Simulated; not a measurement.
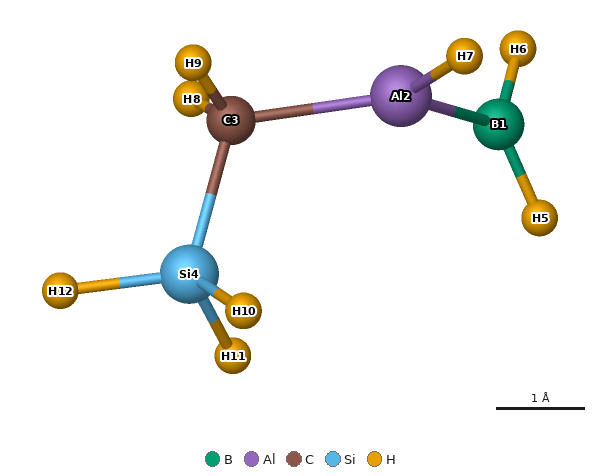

*The structure as given in the input (ball-and-stick view, seen at a tilt; atoms are numbered from 1 in the order of the input). Sticks mark near contacts.*

**CH₈AlBSi: molecular dynamics (part 1 of 2)**

- system: CH₈AlBSi, SMILES [BH2][AlH][CH2][SiH3]
- method: RKS r2SCAN-d4/6-31G*

The geometry comes from this level: PBE0-D4/def2-TZVP. Figures and captions count atoms from 1; the log counts them from 0 in places.

Input:
```yaml
crystal:
  periodic: [false, false, false]
  atoms:
    - {symbol: B, position_ang: [-1.844720, 1.900565, -0.223632]}
    - {symbol: Al, position_ang: [-0.031823, 1.186860, 0.608962]}
    - {symbol: C, position_ang: [0.310997, -0.728648, 0.836556]}
    - {symbol: Si, position_ang: [1.075161, -1.521601, -0.668840]}
    - {symbol: H, position_ang: [-1.999465, 2.061051, -1.403389]}
    - {symbol: H, position_ang: [-2.805150, 2.183550, 0.439324]}
    - {symbol: H, position_ang: [1.118310, 2.202187, 1.047952]}
    - {symbol: H, position_ang: [-0.620438, -1.261821, 1.056972]}
    - {symbol: H, position_ang: [0.994364, -0.873432, 1.680831]}
    - {symbol: H, position_ang: [2.333416, -0.818638, -1.048289]}
    - {symbol: H, position_ang: [0.144519, -1.425427, -1.828897]}
    - {symbol: H, position_ang: [1.401929, -2.959843, -0.463549]}
basis:
  gaussian: {orbitals: "6-31G*"}
hamiltonian: {xc: {name: r2SCAN}, dispersion: d4}
md: {timestep: 0.5 fs, n_steps: 30, ensemble: nvt_langevin, temperature: 1500, initial_velocities: maxwell_boltzmann, friction: 0.01, seed: 371}
```

Hardware: 2 threads of Arm Neoverse V2, 23 GiB of memory available, shared host.

Launched with:
```bash
dft run in.yaml --threads 2 --pin off --events-out ev --progress --plain --max-ram 4352MiB
```

What the program printed:
```
Functional definition: r2SCAN
  name "r2SCAN"
  cite "Furness, Kaplan, Ning, Perdew & Sun, J. Phys. Chem. Lett. 11, 8208 (2020) doi:10.1021/acs.jpclett.0c02405"
  cite "Furness, Kaplan, Ning, Perdew & Sun, J. Phys. Chem. Lett. 11, 9248 (2020) doi:10.1021/acs.jpclett.0c03077"
  parent r2scan
  parameter k0 = 0.174
  parameter k1 = 0.065
  parameter a1 = 4.9479
  exchange = r2scan_x(k0 = k0, k1 = k1, a1 = a1)
  correlation = r2scan_c
1078 factors; their error is unknown
mean field evaluation 1: about -16306.6747 eV, gradient 5.0e1 eV
mean field evaluation 2: about -16296.9806 eV, gradient 7.1e1 eV
mean field evaluation 4: about -16312.9439 eV, gradient 2.9e0 eV
mean field evaluation 8: about -16312.9771 eV, gradient 3.7e-2 eV
mean field evaluation 16: about -16312.9009 eV, gradient 1.9e-5 eV
mean field -16312.90088129 eV, -599.4880501062 hartree, gradient 2.0e-5 eV, S^2 0.000000; 0 other end points of the search recorded, 0 dependent functions left out
the calculation of the forces begins
reference -16312.90089558 eV, -599.4880506310 hartree; 23, 23 occupied and 61, 61 virtual orbitals, 1078 factors
md step     0: t =     0.00 fs  T =  1375.0 K  F+E_penalty+E_count = -16312.95839651 eV  E_kin = 2.132790 eV  (26 SCF iters)
these checks for a lower state are left out or cut short: starts, cluster_reference, orbital_swaps, neighbouring_geometries, increment
1078 factors; their error is unknown
mean field -16312.86618012 eV, -599.4867748614 hartree, gradient 2.2e-5 eV, S^2 0.000000; 0 other end points of the search recorded, 0 dependent functions left out
the calculation of the forces begins
reference -16312.86619440 eV, -599.4867753864 hartree; 23, 23 occupied and 61, 61 virtual orbitals, 1078 factors
md step     1: t =     0.50 fs  T =  1368.9 K  F+E_penalty+E_count = -16312.92359547 eV  E_kin = 2.123281 eV  (27 SCF iters, 3 dispersion substeps)
[... from here on the SCF iterations and repeated set-up lines of each step are left out, up to the last step ...]
md step     2: t =     1.00 fs  T =  1388.8 K  F+E_penalty+E_count = -16312.81779263 eV  E_kin = 2.154223 eV  (27 SCF iters, 3 dispersion substeps)
md step     3: t =     1.50 fs  T =  1309.3 K  F+E_penalty+E_count = -16312.66215096 eV  E_kin = 2.030825 eV  (28 SCF iters, 3 dispersion substeps)
md step     4: t =     2.00 fs  T =  1158.3 K  F+E_penalty+E_count = -16312.52609966 eV  E_kin = 1.796605 eV  (28 SCF iters, 3 dispersion substeps)
md step     5: t =     2.50 fs  T =  1099.3 K  F+E_penalty+E_count = -16312.46593673 eV  E_kin = 1.705159 eV  (28 SCF iters, 3 dispersion substeps)
md step     6: t =     3.00 fs  T =  1089.1 K  F+E_penalty+E_count = -16312.47129676 eV  E_kin = 1.689344 eV  (28 SCF iters, 3 dispersion substeps)
md step     7: t =     3.50 fs  T =  1069.1 K  F+E_penalty+E_count = -16312.50383237 eV  E_kin = 1.658369 eV  (28 SCF iters, 3 dispersion substeps)
md step     8: t =     4.00 fs  T =  1079.7 K  F+E_penalty+E_count = -16312.52119683 eV  E_kin = 1.674714 eV  (28 SCF iters, 3 dispersion substeps)
md step     9: t =     4.50 fs  T =  1150.3 K  F+E_penalty+E_count = -16312.49098752 eV  E_kin = 1.784177 eV  (28 SCF iters, 3 dispersion substeps)
md step    10: t =     5.00 fs  T =  1188.6 K  F+E_penalty+E_count = -16312.40601504 eV  E_kin = 1.843726 eV  (29 SCF iters, 3 dispersion substeps)
md step    11: t =     5.50 fs  T =  1139.4 K  F+E_penalty+E_count = -16312.27521882 eV  E_kin = 1.767370 eV  (28 SCF iters, 3 dispersion substeps)
md step    12: t =     6.00 fs  T =  1091.6 K  F+E_penalty+E_count = -16312.10952207 eV  E_kin = 1.693277 eV  (28 SCF iters, 3 dispersion substeps)
md step    13: t =     6.50 fs  T =   985.7 K  F+E_penalty+E_count = -16311.92353793 eV  E_kin = 1.528907 eV  (29 SCF iters, 3 dispersion substeps)
md step    14: t =     7.00 fs  T =   843.8 K  F+E_penalty+E_count = -16311.74168850 eV  E_kin = 1.308760 eV  (28 SCF iters, 3 dispersion substeps)
md step    15: t =     7.50 fs  T =   749.8 K  F+E_penalty+E_count = -16311.58467236 eV  E_kin = 1.163073 eV  (28 SCF iters, 3 dispersion substeps)
md step    16: t =     8.00 fs  T =   646.3 K  F+E_penalty+E_count = -16311.47492486 eV  E_kin = 1.002469 eV  (29 SCF iters, 3 dispersion substeps)
md step    17: t =     8.50 fs  T =   654.9 K  F+E_penalty+E_count = -16311.43520785 eV  E_kin = 1.015858 eV  (28 SCF iters, 3 dispersion substeps)
md step    18: t =     9.00 fs  T =   698.6 K  F+E_penalty+E_count = -16311.47081845 eV  E_kin = 1.083608 eV  (27 SCF iters, 3 dispersion substeps)
md step    19: t =     9.50 fs  T =   722.0 K  F+E_penalty+E_count = -16311.55392342 eV  E_kin = 1.119879 eV  (28 SCF iters, 3 dispersion substeps)
md step    20: t =    10.00 fs  T =   745.4 K  F+E_penalty+E_count = -16311.64987101 eV  E_kin = 1.156163 eV  (28 SCF iters, 3 dispersion substeps)
md step    21: t =    10.50 fs  T =   763.0 K  F+E_penalty+E_count = -16311.73713744 eV  E_kin = 1.183537 eV  (28 SCF iters, 3 dispersion substeps)
md step    22: t =    11.00 fs  T =   794.4 K  F+E_penalty+E_count = -16311.79547557 eV  E_kin = 1.232253 eV  (28 SCF iters, 3 dispersion substeps)
md step    23: t =    11.50 fs  T =   772.1 K  F+E_penalty+E_count = -16311.80502601 eV  E_kin = 1.197690 eV  (28 SCF iters, 3 dispersion substeps)
md step    24: t =    12.00 fs  T =   759.1 K  F+E_penalty+E_count = -16311.75327712 eV  E_kin = 1.177523 eV  (28 SCF iters, 3 dispersion substeps)
md step    25: t =    12.50 fs  T =   684.0 K  F+E_penalty+E_count = -16311.65158780 eV  E_kin = 1.060984 eV  (28 SCF iters, 3 dispersion substeps)
md step    26: t =    13.00 fs  T =   623.2 K  F+E_penalty+E_count = -16311.53748501 eV  E_kin = 0.966708 eV  (28 SCF iters, 3 dispersion substeps)
md step    27: t =    13.50 fs  T =   546.5 K  F+E_penalty+E_count = -16311.46403296 eV  E_kin = 0.847760 eV  (29 SCF iters, 3 dispersion substeps)
md step    28: t =    14.00 fs  T =   526.2 K  F+E_penalty+E_count = -16311.48831714 eV  E_kin = 0.816206 eV  (28 SCF iters, 3 dispersion substeps)
md step    29: t =    14.50 fs  T =   589.1 K  F+E_penalty+E_count = -16311.60126292 eV  E_kin = 0.913767 eV  (28 SCF iters, 3 dispersion substeps)
these checks for a lower state are left out or cut short: starts, cluster_reference, orbital_swaps, neighbouring_geometries, increment
1078 factors; their error is unknown
mean field -16311.67928959 eV, -599.4431574392 hartree, gradient 2.4e-5 eV, S^2 0.000000; 0 other end points of the search recorded, 0 dependent functions left out
the calculation of the forces begins
reference -16311.67930422 eV, -599.4431579767 hartree; 23, 23 occupied and 61, 61 virtual orbitals, 1078 factors
1078 factors; their error is unknown
mean field evaluation 256: about -16311.7582 eV, gradient 4.2e-2 eV
mean field -16311.67928959 eV, -599.4431574392 hartree, gradient 2.4e-5 eV, S^2 0.000000; 1 other end points of the search recorded, 0 dependent functions left out
the calculation of the forces begins
reference -16311.67930422 eV, -599.4431579767 hartree; 23, 23 occupied and 61, 61 virtual orbitals, 1078 factors
md step    30: t =    15.00 fs  T =   685.9 K  F+E_penalty+E_count = -16311.73608255 eV  E_kin = 1.063944 eV  (28 SCF iters, 3 dispersion substeps)
```

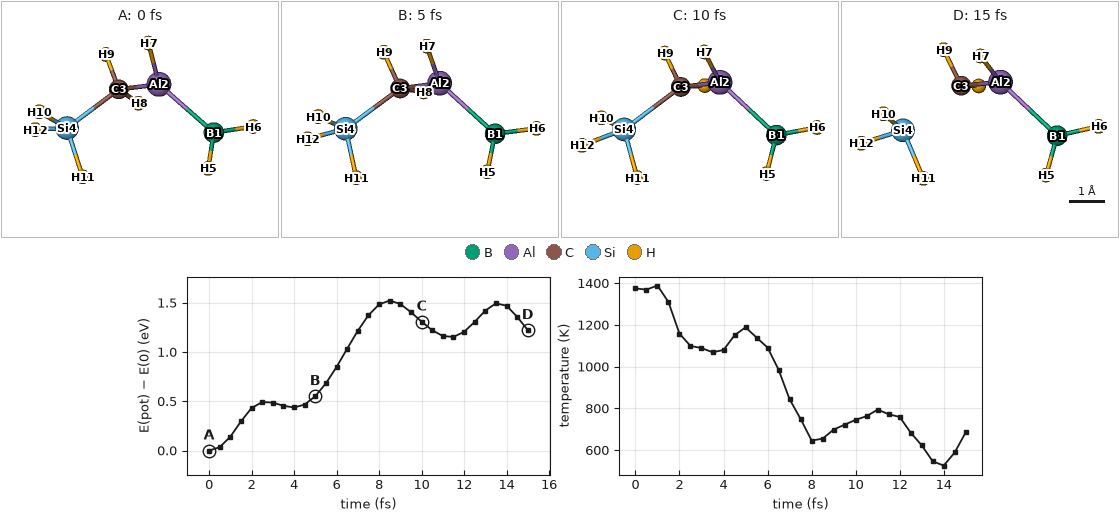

*Frames of the molecular dynamics (ball-and-stick, seen at a tilt) above the curves, on which the letters mark them.*

The trajectory kept here has 31 frames over 15 fs. The temperature starts at 1375 K, ranges from 526 to 1389 K and averages 685 K over the second half. The potential energy ends 1.222 eV above its first value. After an unweighted best fit of the last frame on the first, the root-mean-square displacement is 0.33 Å, and H12 has moved furthest (0.61 Å).

```
Total energy: -16311.73609718 eV, -599.4452450795 hartree
Atom 0 at    -1.949665     2.063741    -0.233273 Å, force     0.602129    -0.443286     1.338906 eV/Å
Atom 1 at    -0.093015     1.198005     0.764396 Å, force    -0.526772    -0.068636    -1.522289 eV/Å
Atom 2 at     0.190342    -0.821039     0.975883 Å, force     4.397055     1.501193    -1.499188 eV/Å
Atom 3 at     1.109373    -1.546612    -0.804949 Å, force    -1.637529     2.636816     0.095858 eV/Å
Atom 4 at    -2.121080     1.886844    -1.399995 Å, force    -0.011360     0.071224    -0.241971 eV/Å
Atom 5 at    -2.804430     2.678163     0.376431 Å, force     0.191219    -0.095289    -0.316332 eV/Å
Atom 6 at     1.191955     2.244125     0.708073 Å, force    -0.352555    -0.542595     0.333373 eV/Å
Atom 7 at    -0.537226    -1.357939     1.474262 Å, force    -2.013460    -1.570132     0.593376 eV/Å
Atom 8 at     1.080705    -0.828595     1.699050 Å, force    -0.746443    -0.135620    -0.687628 eV/Å
Atom 9 at     2.246540    -0.574298    -1.084248 Å, force    -0.220996    -0.351309     0.439172 eV/Å
Atom 10 at     0.175501    -1.142236    -1.994113 Å, force     0.414608    -0.479743     0.879700 eV/Å
Atom 11 at     1.646700    -2.861474    -1.200973 Å, force    -0.095895    -0.522623     0.587025 eV/Å
Dipole moment:    -0.078125    -0.162827     0.365993 e Å
```

Trajectory as extended XYZ (Å, eV, eV/Å), 31 frames, from step=0 to step=30:
```
12
Properties=species:S:1:pos:R:3:forces:R:3 step=0 time_fs=0.0 energy=-16312.95840 temperature=1375.0
B    -1.8447    1.9006   -0.2236    0.0696  -0.0216   0.0318
Al   -0.0318    1.1869    0.6090   -0.0737   0.0525  -0.0551
C     0.3110   -0.7286    0.8366   -0.0180   0.0496   0.0455
Si    1.0752   -1.5216   -0.6688    0.0340   0.0009  -0.0811
H    -1.9995    2.0611   -1.4034   -0.0402   0.0200  -0.0636
H    -2.8051    2.1835    0.4393   -0.0693   0.0252   0.0115
H     1.1183    2.2022    1.0480    0.0811   0.0560   0.0302
H    -0.6204   -1.2618    1.0570   -0.1080  -0.0799   0.0489
H     0.9944   -0.8734    1.6808    0.0743  -0.0364   0.1246
H     2.3334   -0.8186   -1.0483    0.0513   0.0082  -0.0266
H     0.1445   -1.4254   -1.8289   -0.0243  -0.0094  -0.0523
H     1.4019   -2.9598   -0.4635    0.0230  -0.0651  -0.0139
12
Properties=species:S:1:pos:R:3:forces:R:3 step=1 time_fs=0.5 energy=-16312.92360 temperature=1368.9
B    -1.8482    1.9040   -0.2232    0.0879  -0.0153  -0.0804
Al   -0.0320    1.1879    0.6144   -0.0597   0.0589  -0.0991
C     0.3021   -0.7350    0.8420    1.5511   0.6866  -0.0538
Si    1.0773   -1.5236   -0.6734    0.1113   0.3189  -0.1634
H    -1.9965    2.0559   -1.4116   -0.0159  -0.0007   0.0820
H    -2.8125    2.1955    0.4305   -0.0636   0.0218   0.0114
H     1.1281    2.2053    1.0403    0.0320   0.0058   0.0176
H    -0.5959   -1.2416    1.0806   -1.2387  -0.7810   0.3203
H     1.0144   -0.8616    1.6846   -0.2279  -0.0096  -0.2136
H     2.3380   -0.8121   -1.0766   -0.1126  -0.0612   0.1315
H     0.1713   -1.4165   -1.8512   -0.1040  -0.0164  -0.0191
H     1.4143   -2.9553   -0.5031    0.0401  -0.2080   0.0666
12
Properties=species:S:1:pos:R:3:forces:R:3 step=2 time_fs=1.0 energy=-16312.81779 temperature=1388.8
B    -1.8512    1.9077   -0.2232    0.0542  -0.0021  -0.1515
Al   -0.0324    1.1890    0.6200   -0.0600   0.0567  -0.1510
C     0.2931   -0.7414    0.8474    3.2601   1.4072  -0.2899
Si    1.0798   -1.5258   -0.6782    0.1498   0.6402  -0.2735
H    -1.9957    2.0505   -1.4194    0.0110  -0.0170   0.2115
H    -2.8211    2.2085    0.4223   -0.0111   0.0053  -0.0131
H     1.1357    2.2086    1.0320   -0.0034  -0.0350   0.0119
H    -0.5734   -1.2232    1.1054   -2.4985  -1.5421   0.6965
H     1.0356   -0.8499    1.6868   -0.5319   0.0011  -0.5158
H     2.3440   -0.8042   -1.1032   -0.2797  -0.1359   0.2897
H     0.1964   -1.4079   -1.8743   -0.1531  -0.0233   0.0432
H     1.4266   -2.9503   -0.5431    0.0627  -0.3551   0.1421
12
Properties=species:S:1:pos:R:3:forces:R:3 step=3 time_fs=1.5 energy=-16312.66215 temperature=1309.3
B    -1.8543    1.9123   -0.2230    0.0015   0.0024  -0.1847
Al   -0.0328    1.1901    0.6257   -0.0746   0.0421  -0.2107
C     0.2846   -0.7481    0.8525    4.9077   2.1179  -0.6484
Si    1.0825   -1.5280   -0.6832    0.1701   0.9103  -0.3686
H    -1.9961    2.0450   -1.4258    0.0356  -0.0254   0.3142
H    -2.8308    2.2211    0.4151    0.0618  -0.0150  -0.0482
H     1.1415    2.2123    1.0216   -0.0226  -0.0643   0.0141
H    -0.5554   -1.2056    1.1324   -3.7220  -2.2629   1.1445
H     1.0572   -0.8393    1.6864   -0.8096  -0.0018  -0.7545
H     2.3502   -0.7954   -1.1262   -0.4302  -0.2047   0.4364
H     0.2204   -1.3999   -1.8958   -0.1994  -0.0262   0.0959
H     1.4397   -2.9464   -0.5843    0.0817  -0.4723   0.2101
12
Properties=species:S:1:pos:R:3:forces:R:3 step=4 time_fs=2.0 energy=-16312.52610 temperature=1158.3
B    -1.8571    1.9167   -0.2229   -0.1010   0.0242  -0.1766
Al   -0.0333    1.1914    0.6312   -0.0809   0.0336  -0.2692
C     0.2778   -0.7543    0.8573    5.9520   2.5340  -0.9630
Si    1.0849   -1.5303   -0.6881    0.1587   1.1049  -0.4259
H    -1.9979    2.0395   -1.4313    0.0588  -0.0318   0.4031
H    -2.8416    2.2355    0.4100    0.1829  -0.0528  -0.1120
H     1.1474    2.2171    1.0105   -0.0496  -0.0991   0.0160
H    -0.5464   -1.1926    1.1628   -4.4250  -2.6687   1.4834
H     1.0752   -0.8292    1.6850   -1.0128  -0.0177  -0.9135
H     2.3524   -0.7877   -1.1462   -0.5168  -0.2439   0.5582
H     0.2441   -1.3924   -1.9147   -0.2630  -0.0214   0.1242
H     1.4516   -2.9439   -0.6276    0.0967  -0.5613   0.2753
12
Properties=species:S:1:pos:R:3:forces:R:3 step=5 time_fs=2.5 energy=-16312.46594 temperature=1099.3
B    -1.8597    1.9204   -0.2235   -0.2104   0.0669  -0.1538
Al   -0.0340    1.1928    0.6370   -0.0776   0.0395  -0.3274
C     0.2725   -0.7594    0.8622    6.0902   2.5111  -1.0585
Si    1.0868   -1.5327   -0.6929    0.1191   1.2164  -0.4503
H    -2.0014    2.0357   -1.4364    0.0832  -0.0426   0.4791
H    -2.8506    2.2524    0.4058    0.3086  -0.1007  -0.1767
H     1.1536    2.2240    1.0005   -0.0944  -0.1484   0.0146
H    -0.5479   -1.1868    1.1969   -4.3124  -2.6251   1.5374
H     1.0885   -0.8187    1.6828   -1.1307  -0.0459  -0.9945
H     2.3514   -0.7830   -1.1620   -0.5440  -0.2490   0.6499
H     0.2658   -1.3850   -1.9312   -0.3302  -0.0116   0.1424
H     1.4631   -2.9427   -0.6720    0.0986  -0.6108   0.3378
12
Properties=species:S:1:pos:R:3:forces:R:3 step=6 time_fs=3.0 energy=-16312.47130 temperature=1089.1
B    -1.8627    1.9241   -0.2246   -0.2566   0.0938  -0.1293
Al   -0.0344    1.1940    0.6431   -0.1029   0.0403  -0.3931
C     0.2681   -0.7638    0.8670    5.4908   2.1371  -0.8866
Si    1.0883   -1.5350   -0.6973    0.0903   1.2378  -0.4790
H    -2.0057    2.0322   -1.4405    0.1033  -0.0517   0.5245
H    -2.8561    2.2701    0.4012    0.3812  -0.1354  -0.2097
H     1.1577    2.2305    0.9913   -0.1232  -0.1859   0.0195
H    -0.5582   -1.1880    1.2340   -3.5283  -2.2320   1.2818
H     1.0987   -0.8110    1.6791   -1.1903  -0.0720  -1.0191
H     2.3503   -0.7804   -1.1741   -0.5516  -0.2403   0.7257
H     0.2868   -1.3775   -1.9472   -0.3911   0.0006   0.1661
H     1.4751   -2.9440   -0.7170    0.0782  -0.5924   0.3992
12
Properties=species:S:1:pos:R:3:forces:R:3 step=7 time_fs=3.5 energy=-16312.50383 temperature=1069.1
B    -1.8665    1.9279   -0.2265   -0.2577   0.1017  -0.0916
Al   -0.0348    1.1948    0.6491   -0.1753   0.0255  -0.4677
C     0.2646   -0.7675    0.8716    4.4236   1.5558  -0.5045
Si    1.0897   -1.5372   -0.7016    0.0594   1.2066  -0.5511
H    -2.0103    2.0283   -1.4438    0.1170  -0.0560   0.5401
H    -2.8600    2.2876    0.3961    0.4209  -0.1596  -0.2250
H     1.1576    2.2349    0.9837   -0.1169  -0.1960   0.0342
H    -0.5762   -1.1953    1.2729   -2.3352  -1.6337   0.7787
H     1.1059   -0.8049    1.6738   -1.1998  -0.0986  -0.9930
H     2.3488   -0.7771   -1.1838   -0.5521  -0.2320   0.7919
H     0.3059   -1.3689   -1.9646   -0.4247   0.0060   0.2279
H     1.4879   -2.9467   -0.7613    0.0407  -0.5197   0.4600
12
Properties=species:S:1:pos:R:3:forces:R:3 step=8 time_fs=4.0 energy=-16312.52120 temperature=1079.7
B    -1.8704    1.9318   -0.2287   -0.2438   0.0985  -0.0261
Al   -0.0353    1.1956    0.6548   -0.2780  -0.0057  -0.5448
C     0.2616   -0.7705    0.8760    3.1658   0.9125  -0.0384
Si    1.0914   -1.5391   -0.7057   -0.0027   1.1627  -0.6253
H    -2.0158    2.0236   -1.4454    0.1262  -0.0556   0.5190
H    -2.8627    2.3044    0.3913    0.4481  -0.1783  -0.2332
H     1.1548    2.2378    0.9766   -0.0846  -0.1860   0.0556
H    -0.5992   -1.2075    1.3148   -1.0215  -0.9724   0.1378
H     1.1093   -0.8001    1.6662   -1.1387  -0.1230  -0.9028
H     2.3453   -0.7742   -1.1921   -0.5237  -0.2104   0.8440
H     0.3226   -1.3588   -1.9803   -0.4481   0.0038   0.2956
H     1.5005   -2.9487   -0.8035    0.0011  -0.4461   0.5185
12
Properties=species:S:1:pos:R:3:forces:R:3 step=9 time_fs=4.5 energy=-16312.49099 temperature=1150.3
B    -1.8744    1.9360   -0.2304   -0.2079   0.0810   0.0297
Al   -0.0360    1.1965    0.6603   -0.3754  -0.0386  -0.6150
C     0.2592   -0.7735    0.8811    1.9394   0.3314   0.3626
Si    1.0932   -1.5408   -0.7096   -0.0860   1.0870  -0.6811
H    -2.0233    2.0182   -1.4460    0.1370  -0.0536   0.4887
H    -2.8637    2.3206    0.3871    0.4477  -0.1847  -0.2238
H     1.1521    2.2416    0.9685   -0.0574  -0.1825   0.0758
H    -0.6245   -1.2238    1.3596    0.1673  -0.3633  -0.5187
H     1.1087   -0.7978    1.6557   -0.9827  -0.1418  -0.7253
H     2.3395   -0.7733   -1.2003   -0.4587  -0.1656   0.8850
H     0.3385   -1.3486   -1.9936   -0.4836   0.0031   0.3425
H     1.5123   -2.9500   -0.8451   -0.0397  -0.3724   0.5797
```

Timing: the run behind this (12 atoms in its input) took 87 s of wall time on 2 threads of Arm Neoverse V2. The machine was shared, and the program was a development build.
